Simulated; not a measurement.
# TiO₂: infrared lines

Anatase (TiO₂), tetragonal, space group I4₁/amd (No. 141), a = 3.740 Å and c = 9.458 Å. Zone-centre modes computed with LDA by linear response (a plane-wave cutoff of 420 eV and 12 × 12 × 12 k-points), at the computed lattice constants. Each line is drawn with a width of 6 cm⁻¹, chosen for the plot; the lines are those of transverse modes, and the longitudinal ones of polar modes lie higher.

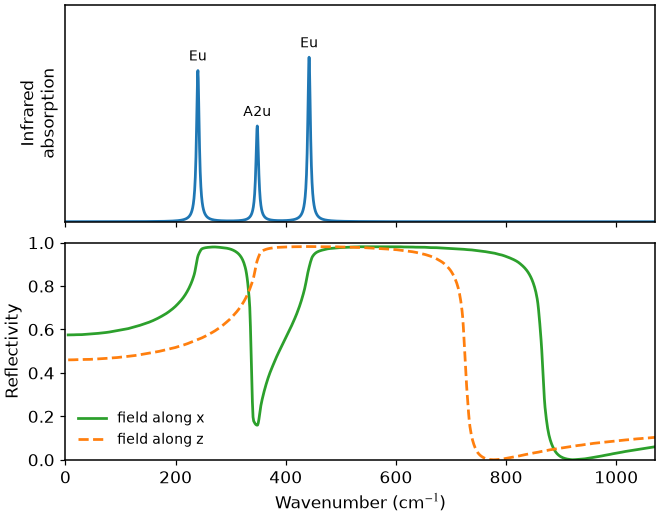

The primitive cell has six atoms, so there are 15 optical modes at the zone centre; they fall on ten frequencies. In the infrared spectrum the Eu mode at 442.4 cm⁻¹ is the strongest. With the field along x more than 80 % of the light is reflected from about 225 to 330 cm⁻¹ and from about 435 to 850 cm⁻¹: reststrahlen bands. The reflectivity treats each mode as an oscillator whose damping is assumed to be 2 % of its frequency.

| frequency (cm⁻¹) | modes | symmetry | infrared (strongest = 100) |
| --- | --- | --- | --- |
| 150.1 | 2 | Eg | 0 |
| 164.2 | 2 | Eg | 0 |
| 240.4 | 2 | Eu | 92 |
| 348.2 | 1 | A2u | 58 |
| 384.1 | 1 | B1g | 0 |
| 442.4 | 2 | Eu | 100 |
| 503.2 | 1 | B1g | 0 |
| 528.2 | 1 | A1g | 0 |
| 551.5 | 1 | B2u | 0 |
| 638.2 | 2 | Eg | 0 |

The run (DFPT phonons, LDA, TiO2, 6 atoms, k-mesh 12×12×12, cutoff 420 eV) took 9.6 min on 8 threads of Arm Neoverse N1, shared host.
